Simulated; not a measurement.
**Quasiparticle gap of AlAs (F-43m)**

Wanted: the gap of AlAs (F-43m) with a many-body correction, and the time that it takes.

Calculated with an electronic-structure code; PBE, then G0W0 on it, plane waves, PAW.

**What was measured.**

- Gap 3.018 eV: lowest direct gap at Gamma; earlier measurement quoted from literature, technique not stated; 300 K; bulk crystal (pure AlAs, literature value used as model input) (quoted in “Simultaneous Measurement of Mid-Infrared Refractive Indices in Thin-Film Heterostructures: Methodology and Results for GaAs/AlGaAs”, 2023, arxiv:2301.08293).

## Step 1: The starting structure

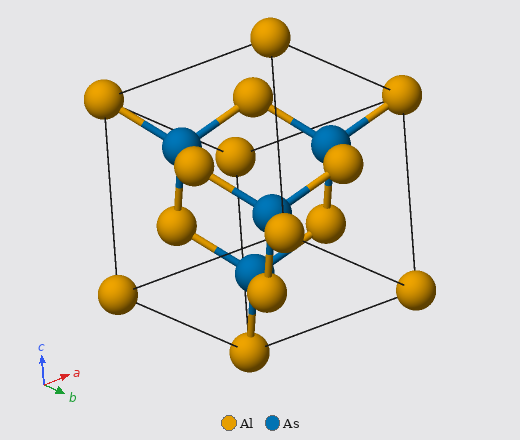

The starting structure, seen from a free direction (aluminium orange, arsenic blue). This picture shows the conventional cell, with its axes. Bonds to atoms that aren't drawn are left out. Some periodic images of atoms are drawn too.

As a file:

```cif
data_structure
_symmetry_space_group_name_H-M 'P 1'
_symmetry_Int_Tables_number 1
_cell_length_a 4.0028
_cell_length_b 4.0028
_cell_length_c 4.0028
_cell_angle_alpha 60.000
_cell_angle_beta 60.000
_cell_angle_gamma 60.000
_cell_volume 45.35
loop_
_atom_site_label
_atom_site_type_symbol
_atom_site_fract_x
_atom_site_fract_y
_atom_site_fract_z
_atom_site_occupancy
Al1 Al 0.00000 0.00000 0.00000 1
As2 As 0.25000 0.25000 0.25000 1
```

The cell and positions come from the Crystallography Open Database and are kept as given unless a step says otherwise.

## Step 2: Bands along the symmetry lines

Levels along a band path and on the mesh show where this functional puts the band edges.

This step: DFT, PBE, plane waves, PAW; PAW set soft_1.

input.yaml

```yaml
crystal:
  lattice:
    - [0.0, 2.8304, 2.8304]
    - [2.8304, 0.0, 2.8304]
    - [2.8304, 2.8304, 0.0]
  atoms:
    - { symbol: Al, position: [0.0, 0.0, 0.0] }
    - { symbol: As, position: [0.25, 0.25, 0.25] }
kpoints:
  mp_grid: { grid: [8, 8, 8] }
  band_path:
    path:
      - [[0.0, 0.0, 0.0], [-0.5, -0.5, 0.0], [-0.375, -0.375, 0.25]]
      - [[-0.375, 0.0, 0.375], [0.0, 0.0, 0.0], [0.0, 0.0, 0.5], [-0.5, -0.25, 0.25], [-0.5, -0.5, 0.0]]
    npoints: 10
hamiltonian:
  xc: pbe
  pseudopotentials: { kind: paw, paw: { folder: soft_1 } }
scf:
  occupations: { method: fermi_dirac, width: 0.02 }
  n_extra_bands: 4
output:
  eigenvalues: true
  write_density: true
  write_potential: true
  elf: true
  volumetric_format: npy
```

Command:

```sh
$ dft run input.yaml --threads 3 --pin off --max-ram 92160MiB --backend cuda --events-out ev --progress --plain --runs-dir out --devices 1 --max-vram 13GiB
```

Numbers of over 12 decimals in the logs are rounded to 6 here.

The log of the run:

```text
scf.n_extra_bands = 4 over 9 filled bands (N_el = 18.0): the run solves 13 bands
GPUs: using 1 of 1 available (devices: 1).
Engine: dft, x86_64-unknown-linux-gnu
Pseudopotentials: kind: paw
Pseudopotential: Al, paw, valence charge 3, recommended cutoff 420 eV (normal), soft_1/Al.paw
Pseudopotential: As, paw, valence charge 15, recommended cutoff 420 eV (normal), soft_1/As.paw
Functional definition: PBE
  parameter kappa = 0.804
  parameter beta = 0.066725
  exchange = pbe_x(kappa = kappa, mu = beta*pi^2/3)
  correlation = pbe_c(beta = beta)
device memory: the entry about to start is reckoned to put 0.7 GiB on a device that reports 52.3 GiB free (of which the cap on the GPU budget leaves the run 13.0 GiB)
GPU FFT provider: cuFFT
GPU libraries: cuBLAS 13.8.2, cuFFT 12.4.0, cuSOLVER 12.3.4
Crystal: 2 atoms, lattice volume = 45.350 Å³
Basis set: ecut = 420 eV, 893 PW (Γ)
Bands: 13, of which v1, the nominal top of the filled ones, is band 9 counted from 1 (8 counted from 0)
Symmetry: 24 space group operations
Space group: F-43m (ITA 216), of the structure as read, at distance tolerance 3.6e-5 Å
k-points: 29 of 512 (time reversal used)
Non-local potential: Al, projectors of the file, l = 0: 2, l = 1: 2, l = 2: 1
Non-local potential: As, projectors of the file, l = 0: 2, l = 1: 2, l = 2: 3, l = 3: 1
PAW form: soft (Blöchl's): semilocal exchange-correlation on the pseudo side does not see the compensation charge
PAW one-centre angular grid: Al, 110 points (default); XC on 64 Gauss nodes
PAW one-centre angular grid: As, 590 points (default); XC on 64 Gauss nodes
Initial density: superposition of atomic densities (chi_scale 0.1, normalization cell, long waves kept (reshape's long-wave potential 0.00 eV rms))
Initial wavefunctions: pseudopotential atomic-orbital guess
GPU buffer pool allocated for 19683 grid points (all kernels)
GPU transforms: local potential and band sums: pruned to the plane-wave sphere, on 25×27×27
Functional: x = pbe(κ = 0.804, μ = 0.219515), c = pbe(β = 0.066725)
SCF iter   1: F=—  HF=-5394.738548 eV  |F-HF|=—  |Δ(HF+E_count)|=         —  Δρ=3.65e-2  dr2=6.78e-1  ethr=3.10e-3  ⟨swp⟩=5.6  Hψ=2260  notcnv=0
preconditioner: auto → none  [insulator: Δε(μ)=1.808 eV  Ē_g=10.102 eV  σ=0.020 eV  W_gap=1.00  n_scr=14 (ndim 8)  ℏωp=15.6 eV  f_vac=0.000  D(μ)=0.00/eV (n_scr^D=0)  ε∞_Penn≈3.4]
SCF iter   2: F=—  HF=-5394.621595 eV  |F-HF|=—  |Δ(HF+E_count)|=   1.17e-1  Δρ=1.68e-2  dr2=9.49e-2  ethr=3.10e-3  ⟨swp⟩=2.1  Hψ=737  notcnv=0
SCF iter   3: F=—  HF=-5394.612653 eV  |F-HF|=—  |Δ(HF+E_count)|=   8.94e-3  Δρ=4.21e-3  dr2=9.23e-3  ethr=5.27e-4  ⟨swp⟩=3.0  Hψ=754  notcnv=0
SCF iter   4: F=—  HF=-5394.609956 eV  |F-HF|=—  |Δ(HF+E_count)|=   2.70e-3  Δρ=8.26e-4  dr2=1.62e-4  ethr=5.13e-5  ⟨swp⟩=2.1  Hψ=756  notcnv=0
SCF iter   5: F=—  HF=-5394.609990 eV  |F-HF|=—  |Δ(HF+E_count)|=   3.36e-5  Δρ=1.99e-4  dr2=7.13e-6  ethr=9.00e-7  ⟨swp⟩=2.7  Hψ=493  notcnv=0
SCF iter   6: F=—  HF=-5394.610024 eV  |F-HF|=—  |Δ(HF+E_count)|=   3.38e-5  Δρ=2.34e-5  dr2=1.28e-7  ethr=3.96e-8  ⟨swp⟩=2.2  Hψ=491  notcnv=0
SCF iter   7: F=-5394.610024 eV  HF=-5394.610024 eV  |F-HF|=8.55e-11  |Δ(HF+E_count)|=   1.91e-7  Δρ=1.76e-6  dr2=1.61e-9  ethr=5.56e-10  ⟨swp⟩=3.7  Hψ=1393  notcnv=0
SCF 1 converged in 7 iterations: F = -5394.610024 eV  dr2 = 1.61e-9
  greatest PAW one-centre occupation: 0.999 electrons in one spin orbital (limit 2), on the As atom at site 1 (counted from 0), in its partial waves of l = 2
device memory: the entry about to start is reckoned to put 0.8 GiB on a device that reports 49.9 GiB free (of which the cap on the GPU budget leaves the run 13.0 GiB)
NSCF: frozen V_eff on 62 k-points, pencils in batches of 32, up to order 60
SCF converged after 7 iterations
Free energy (F): -5394.610024 eV
Harris-Foulkes:  -5394.610024 eV  (|F-HF|=8.55e-11)
Internal energy: -5394.610024 eV  (E = F + TS)
E sigma→0 (E₀):  -5394.610024 eV
Fermi energy:    6.832437 eV
--- Per-component energies (eV) ---
  E_band       = -271.021119
  E_kinetic    = 120.975765
  E_local      = -2379.862604  (includes V_loc(G=0)·N_el)
  E_nonlocal   = -383.149575
  E_hartree    = 1295.111535
  E_xc         = -108.371057
  E_vxc        = -103.281773  (∫ρ·V_xc dr)
  E_paw        = -2482.978025  (= ΣΔE_a)
  E_vpaw       = -115.924204  (= ΣTr[D̂ρ^β])
  E_aug_tail   = -0.000005  (compensation charges beyond the density's cutoff)
  E_ewald      = -1456.336059
  E_smearing   = -0.000000  (= −TS)
  E_closure    = 0.000000  (closes the sum)
  Σ components = -5394.610024   (vs F -5394.610024, Δ=0.00e0)
--- Band table (eV; the first three rows and the last of 29) ---
  k-point 0: bands = [... 5 lower, -5.7517, 6.1098, 6.1098, 6.1098, 8.1662, 10.4135, 10.4135, 10.4135]
  k-point 1: bands = [... 5 lower, -5.5992, 4.6870, 5.9498, 5.9498, 8.9120, 10.6947, 10.6947, 10.8166]
  k-point 2: bands = [... 5 lower, -5.1762, 2.7319, 5.6336, 5.6336, 8.7349, 11.0344, 11.0344, 12.5668]
  k-point 28: bands = [... 5 lower, -3.7583, 1.0346, 2.9419, 3.2974, 10.4384, 11.7611, 11.8253, 12.1765]
```

It took 16 s on 1 × NVIDIA H100 80GB HBM3 (shared by 6 runs) with 3 threads of AMD EPYC 7R13 (Zen 3), shared host; peak memory 0.9 GiB; 2.5 s of CPU time.

Numbers from this step:

```yaml
filled_bands: 9
gap: 1.445 eV
valence_top_at: Γ
conduction_bottom_at: X
least_direct_gap: 2.056 eV
```

Over mesh and path the gap is 1.445 eV, from k = Γ to k = (-0.500, -0.500, 0.000). The least direct gap found is 2.056 eV, at k = Γ.

The electronic bands at the labelled points (eV, zero at the top of the highest nominally filled band):

```
    point  band 6  band 7  band 8  band 9  band 10  band 11  band 12  band 13
        Γ  -11.86    0.00    0.00    0.00     2.06     4.30     4.30     4.30
        X   -9.90   -5.42   -2.17   -2.17     1.45     2.30    10.33    10.33
        U   -9.93   -5.16   -3.40   -1.79     2.25     4.98     8.18     8.33
jump to K   -9.93   -5.16   -3.40   -1.79     2.25     4.98     8.18     8.33
        Γ  -11.86    0.00    0.00    0.00     2.06     4.30     4.30     4.30
        L  -10.45   -5.56   -0.82   -0.82     2.15     4.69     4.69     7.76
        W   -9.87   -5.08   -3.17   -2.81     4.33     5.65     5.72     6.07
        X   -9.90   -5.42   -2.17   -2.17     1.45     2.30    10.33    10.33
```

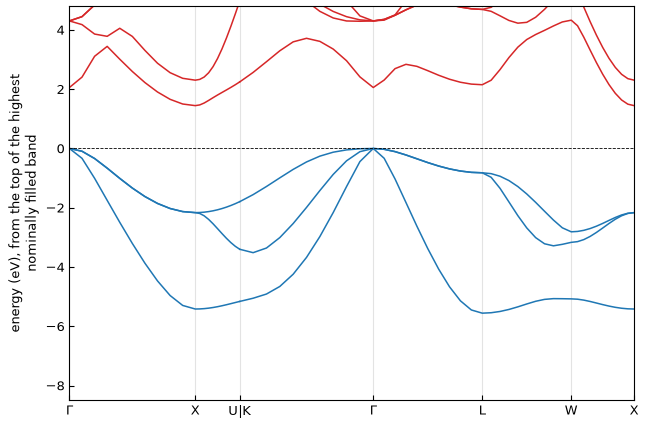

Electronic bands along the path; lines of filled and empty bands in two colours.

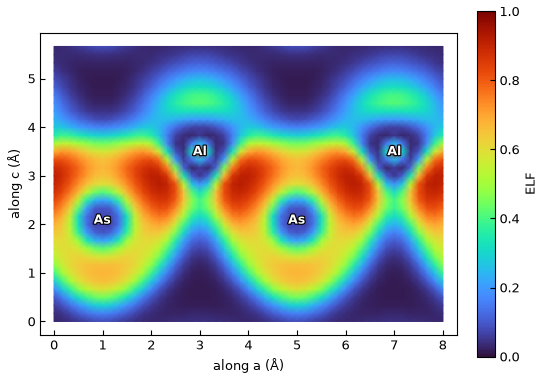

ELF in the ac plane of a cell with a along [110], b along [-110] and c along [001] of the cube at fractional y = 0.000, with atoms of Al and As within 0.2 Å of it. It is the smooth field of the valence electrons, not physical close to the nuclei. The map starts off the cell's origin, so that atoms lie inside it.

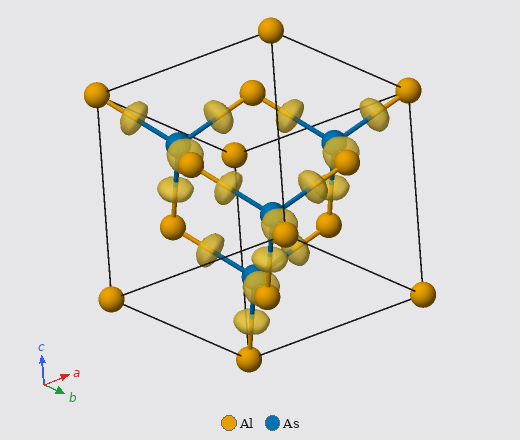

Surface of ELF = 0.85. Bonds to atoms that aren't drawn are left out.

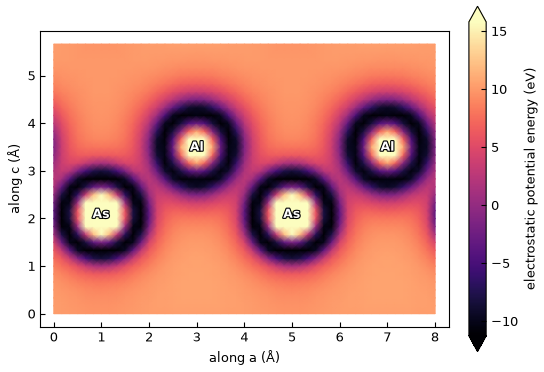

Electrostatic potential energy in the ac plane of a cell with a along [110], b along [-110] and c along [001] of the cube at fractional y = 0.000, with atoms of Al and As within 0.2 Å of it. With pseudopotentials it is smooth inside the atoms' cores, unlike the true potential. The map starts off the cell's origin, so that atoms lie inside it.

## Step 3: The quasiparticle correction

G0W0 replaces the xc potential by a self-energy built once from the orbitals of the start. Levels are corrected in the window of bands that the input names, at points of the mesh.

This step: G0W0 on PBE, plane waves, PAW.

input.yaml

```yaml
crystal:
  lattice:
    - [0.0, 2.8304, 2.8304]
    - [2.8304, 0.0, 2.8304]
    - [2.8304, 2.8304, 0.0]
  atoms:
    - { symbol: Al, position: [0.0, 0.0, 0.0] }
    - { symbol: As, position: [0.25, 0.25, 0.25] }
kpoints:
  mp_grid: { grid: [8, 8, 8] }
hamiltonian:
  xc: pbe
  pseudopotentials: { kind: paw, source: dft }
scf:
  occupations: { method: fixed }
gw:
  n_empty_bands: 762
  ecut_chi: 380
  qp_bands: [v2, c2]
  qp_kpoints: band_edges
  screening: { model: contour_deformation }
```

The log of the run:

```text
GPUs: using 1 of 1 available (devices: 1).
[...]
GPU FFT provider: cuFFT
GPU libraries: cuBLAS 13.8.2, cuFFT 12.4.0, cuSOLVER 12.3.4
Crystal: 2 atoms, lattice volume = 45.350 Å³
Basis set: ecut = 900 eV, 2733 PW (Γ)
Bands: 17, of which v1, the nominal top of the filled ones, is band 13 counted from 1 (12 counted from 0)
Symmetry: 24 space group operations
[...]
k-points: 29 of 512 (time reversal used)
[...]
GPU buffer pool allocated for 64000 grid points (all kernels)
[...]
SCF iter   1: F=—  HF=-7288.397529 eV  |F-HF|=—  |Δ(HF+E_count)|=         —  Δρ=4.41e-2  dr2=6.47e-1  ethr=3.10e-3  ⟨swp⟩=5.0  Hψ=2302  notcnv=0  defer=44
[...]
SCF iter   7: F=-7288.229731 eV  HF=-7288.229731 eV  |F-HF|=2.29e-9  |Δ(HF+E_count)|=   3.11e-7  Δρ=4.05e-6  dr2=5.97e-9  ethr=3.85e-10  ⟨swp⟩=6.9  Hψ=2577  notcnv=0
SCF 1 converged in 7 iterations: F = -7288.229731 eV  dr2 = 5.97e-9
[...]
NSCF: frozen V_eff on 29 k-points, pencils in batches of 32, up to order 68
the band table was solved once the SCF had ended and its energy, with any forces and stress, was formed, with the checks that follow a solve (2929 applications of the Hamiltonian). They found nothing against the state; the energy, forces and stress were not computed again (output.eigenvalues in the input reference)
[...]
NSCF: frozen V_eff on 29 k-points
G₀W₀ screening: q 1/29
[... further progress lines ...]
SCF converged after 7 iterations
Free energy (F): -7288.229731 eV
[...]
Internal energy: -7288.229731 eV  (E = F + TS)
E sigma→0 (E₀):  -7288.229731 eV
Fermi energy:    7.081323 eV
[...]
--- Band table (eV; the first three rows and the last of 29) ---
  k-point 0: bands = [... 9 lower, -4.7869, 7.0813, 7.0813, 7.0813, 9.1340, 11.3803, 11.3803, 11.3803]
  k-point 1: bands = [... 9 lower, -4.6342, 5.6565, 6.9207, 6.9207, 9.8794, 11.6623, 11.6623, 11.7851]
  k-point 2: bands = [... 9 lower, -4.2104, 3.6999, 6.6036, 6.6036, 9.7016, 12.0041, 12.0041, 13.5369]
  k-point 28: bands = [... 9 lower, -2.7899, 2.0003, 3.9099, 4.2641, 11.4138, 12.7303, 12.7959, 13.1505]
--- G₀W₀: contour deformation, 8 samples at zero and on the imaginary axis and 2 off it, 512 q-points, 762 empty bands' worth ---
  eigenvalues of the whole cell's RPA ε∞ on this k-mesh (on a slab, of 1 + 4πα/V) = 9.0834, 9.0834, 9.0834; static W/v taken at q = 0 is 0.110091
  bands read: the sum over 775 bands ends inside a degenerate multiplet in 5 slots, whose members it reads at an even weight; the widest, k=0: bands 775 to 776 (counted from 1) at 1/2 each
  gw.qp_kpoints: band_edges: 15 of 29 stored k-points solved, in 1 pass; an edge of the gap read off the rows below is read off those points alone
    valence top: of the k-points left out ik 6 came nearest to being solved in a further pass, in band 13 (counted from 1, as in the quasiparticle table): it holds the edge there only if its correction is more favourable than any solved in that band by at least 0.825 eV; those differ by 0.045 eV
    conduction bottom: of the k-points left out ik 19 came nearest to being solved in a further pass, in band 14 (counted from 1, as in the quasiparticle table): it holds the edge there only if its correction is more favourable than any solved in that band by at least 0.780 eV; those differ by 0.193 eV
    ik  band        ε_KS         Σx   Σc(E_QP)       V_xc       Z   E_QP_lin       E_QP  E_QP is
     0    12      7.0813   -15.6947     0.8701   -13.9472  0.7718     6.1952     6.2039  root
     0    13      7.0813   -15.6947     0.8701   -13.9472  0.7718     6.1952     6.2039  root
     0    14      9.1340    -9.7225    -4.0533   -13.8353  0.7861     9.1935     9.1934  root
     0    15     11.3803    -6.7150    -4.4022   -11.2272  0.7658    11.4904    11.4902  root
     1    12      6.9207   -15.6269     0.9267   -13.8247  0.7704     6.0362     6.0452  root
     1    13      6.9207   -15.6269     0.9267   -13.8247  0.7704     6.0362     6.0452  root
     1    14      9.8794    -9.1094    -4.1046   -13.2645  0.7806     9.9298     9.9298  root
     1    15     11.6623    -6.7285    -4.5068   -11.3407  0.7617    11.7679    11.7677  root
     2    12      6.6036   -15.5898     1.0622   -13.6483  0.7674     5.7146     5.7243  root
     2    13      6.6036   -15.5898     1.0622   -13.6483  0.7674     5.7146     5.7243  root
     2    14      9.7016    -8.0995    -4.0466   -12.1999  0.7822     9.7555     9.7554  root
     2    15     12.0041    -6.4181    -4.6229   -11.1342  0.7577    12.0974    12.0972  root
     3    12      6.3502   -15.6207     1.1790   -13.5551  0.7648     5.4533     5.4637  root
     3    13      6.3502   -15.6207     1.1790   -13.5551  0.7648     5.4533     5.4637  root
     3    14      9.3573    -8.0406    -3.9418   -12.0181  0.7846     9.3930     9.3929  root
     3    15     11.8899    -5.9551    -4.5460   -10.5773  0.7624    11.9663    11.9662  root
     4    12      6.2581   -15.6422     1.2224   -13.5299  0.7639     5.3576     5.3683  root
     4    13      6.2581   -15.6422     1.2224   -13.5299  0.7639     5.3576     5.3683  root
     4    14      9.2275    -8.0639    -3.9049   -11.9981  0.7853     9.2568     9.2567  root
     4    15     11.7734    -5.8177    -4.4961   -10.3843  0.7650    11.8441    11.8440  root
     5    12      6.5839   -15.4066     1.0447   -13.4890  0.7675     5.7014     5.7109  root
     5    13      6.5839   -15.4066     1.0447   -13.4890  0.7675     5.7014     5.7109  root
     5    14     10.5470    -9.7799    -4.2478   -14.0593  0.7748    10.5786    10.5786  root
     5    15     10.7378    -6.5113    -4.1915   -10.7562  0.7743    10.7912    10.7911  root
     8    12      5.3861   -15.1718     1.4621   -12.8458  0.7551     4.5097     4.5222  root
     8    13      5.9886   -15.4977     1.3248   -13.2828  0.7612     5.0871     5.0986  root
     8    14     10.0097    -7.7873    -4.0515   -11.8534  0.7802    10.0242    10.0242  root
     8    15     11.5630    -6.0570    -4.4384   -10.5171  0.7679    11.5848    11.5848  root
    10    12      5.4195   -15.0361     1.4776   -12.6913  0.7551     4.5398     4.5524  root
    10    13      6.5927   -15.6796     1.0759   -13.7215  0.7671     5.7008     5.7105  root
    10    14     10.4135    -8.0960    -4.2323   -12.3889  0.7759    10.4742    10.4742  root
    10    15     11.9974    -6.2941    -4.5431   -10.8533  0.7615    12.0134    12.0134  root
    11    12      6.0280   -15.0750     1.2304   -12.9794  0.7624     5.1521     5.1627  root
    11    13      6.9173   -15.7501     0.9429   -13.9280  0.7701     6.0290     6.0381  root
    11    14     10.5313    -8.7133    -4.3313   -13.1314  0.7739    10.6183    10.6182  root
    11    15     11.5424    -7.0275    -4.3582   -11.3913  0.7673    11.5481    11.5481  root
    13    12      5.1246   -15.0466     1.6413   -12.5271  0.7507     4.2322     4.2465  root
    13    13      5.4713   -15.3205     1.5497   -12.8763  0.7549     4.5636     4.5770  root
    13    14      9.6064    -6.1863    -3.9054   -10.0593  0.7844     9.5739     9.5739  root
    13    15     10.8567    -6.5532    -4.2619   -10.8196  0.7761    10.8613    10.8613  root
[...]
20    12      4.9124   -15.3465     1.8071   -12.6361  0.7470     3.9931     4.0091  root
    20    13      4.9124   -15.3465     1.8071   -12.6361  0.7470     3.9931     4.0091  root
    20    14      8.5243    -5.5661    -3.6639    -9.1461  0.7918     8.4404     8.4403  root
    20    15      9.3836    -6.5418    -3.7937   -10.3106  0.7883     9.3587     9.3587  root
    23    12      4.3968   -15.0505     1.9629   -12.2214  0.7380     3.5122     3.5305  root
    23    13      5.5433   -15.1622     1.4707   -12.8078  0.7566     4.6472     4.6598  root
    23    14     10.7566    -7.1497    -4.2834   -11.4384  0.7733    10.7619    10.7619  root
    23    15     11.3356    -6.0298    -4.3609   -10.3956  0.7718    11.3405    11.3405  root
    28    12      3.9099   -14.8251     2.2665   -11.6770  0.7263     3.0064     3.0284  root
    28    13      4.2641   -14.5471     2.0058   -11.6826  0.7371     3.3869     3.4054  root
    28    14     11.4138    -6.1712    -4.3437   -10.4090  0.7682    11.3080    11.3078  root
    28    15     12.7303    -7.8105    -5.0121   -12.9106  0.7400    12.8184    12.8182  root
```

Elapsed: 8.7 min, on 1 × NVIDIA H100 80GB HBM3 (shared by 6 runs) with 3 threads; peak memory 5.4 GiB.

Numbers from this step:

```yaml
bands_summed: 775
rpa_eps_infinity_on_this_mesh_eigenvalues: 9.083, 9.083, 9.083
plane_waves_in_the_screening_matrix: 749
q_points_in_the_mesh: 512
g0w0_gap_over_the_corrected_points: 2.236 eV
k_of_the_valence_top: 0, 0, 0
k_of_the_conduction_bottom: 0, -0.5, -0.5
starting_gap_on_the_mesh: 1.443 eV
z_at_the_valence_top: 0.7718
z_at_the_conduction_bottom: 0.7918
least_direct_g0w0_gap_over_the_corrected_points: 2.990 eV
```

Over 15 of 29 irreducible mesh points the G0W0 gap is 2.236 eV, from k = Γ to k = (0.000, -0.500, -0.500). The PBE gap of this run on the mesh is 1.443 eV. The two states that bound the G0W0 gap lie that far apart at the start, so the correction of the gap is 2.236 − 1.443 = +0.793 eV. The start of this run differs from the step before in files (soft_1 PAW and hard PAW) and plane-wave cutoff (420 eV and 900 eV).

Labels follow the order of the start: v1 is the top filled band, c1 the lowest empty one; levels that stay degenerate share a row, the window can cut a multiplet, doubted levels are not marked in this list, bands outside the window were not corrected, and the list may be a part of the corrected levels. The levels before and after the correction (eV, zero at the valence-band top of each column):

```
           conduction bottom  valence top
Kohn-Sham               1.44         0.00
     G0W0               2.24         0.00
```

|  | level | occupation | energy (eV) |
| --- | --- | --- | --- |
| Kohn-Sham | Γ v2-v1 | 2 | 0.000 |
| Kohn-Sham | Γ c1 | 0 | 2.053 |
| Kohn-Sham | Γ c2 | 0 | 4.299 |
| Kohn-Sham | (0 -0.5 -0.5) v2-v1 | 2 | -2.169 |
| Kohn-Sham | (0 -0.5 -0.5) c1 | 0 | 1.443 |
| Kohn-Sham | (0 -0.5 -0.5) c2 | 0 | 2.302 |
| G0W0 | Γ v2-v1 | 2 | 0.000 |
| G0W0 | Γ c1 | 0 | 2.990 |
| G0W0 | Γ c2 | 0 | 5.286 |
| G0W0 | (0 -0.5 -0.5) v2-v1 | 2 | -2.195 |
| G0W0 | (0 -0.5 -0.5) c1 | 0 | 2.236 |
| G0W0 | (0 -0.5 -0.5) c2 | 0 | 3.155 |

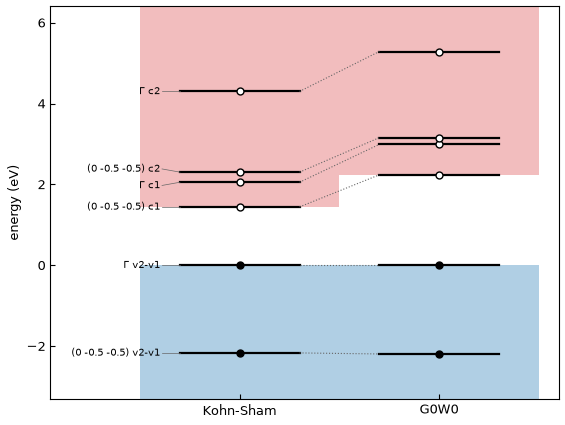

Levels before and after the correction. Shaded: valence and conduction bands. Filled marks are occupied levels, open marks empty ones.

The parts of the quasiparticle energy for the two states that bound the G0W0 gap, in eV on the run's own scale (QP = start + Σx + Σc − Vxc, with Σc at the quasiparticle energy):

```
             edge                        k  band  start       Σx      Σc      Vxc      Z     QP
      valence top                        Γ    12  7.081  −15.695   0.870  −13.947  0.772  6.204
conduction bottom  (0.000, -0.500, -0.500)    14  8.524   −5.566  −3.664   −9.146  0.792  8.440
```

(Part 1 of 2 ends here.)

[Paths, hosts, dates, memory and timing lines, banners, echoed tables and standing remarks are left out of the program output.]

[Logs are printed without paths, hosts, clocks, repeated set-up lines and the standing remarks that a program may print on its own settings, such as how far it seeks lower states.]

[Runs of the session that timed out or met a known fault of the program may be left out.]

[Cells called generated may have been cut or substituted from an entry of the Crystallography Open Database or the Materials Project.]

[Hosts, paths, dates, database ids (printed as entryN), source tags and the programs' standing remarks are cut or masked in the printed files.]

[Where an RPA ε∞ is given, it is that of the G0W0 mesh and is not shown converged in it. Names of k-points follow the symmetry that the program found, which can be lower than the space group named. Band edges on a path are those of the sampled points; other points can move an edge, and change direct to indirect where valleys lie close.]

[Hybrid gaps are those of their k-mesh and are not shown converged in it.]
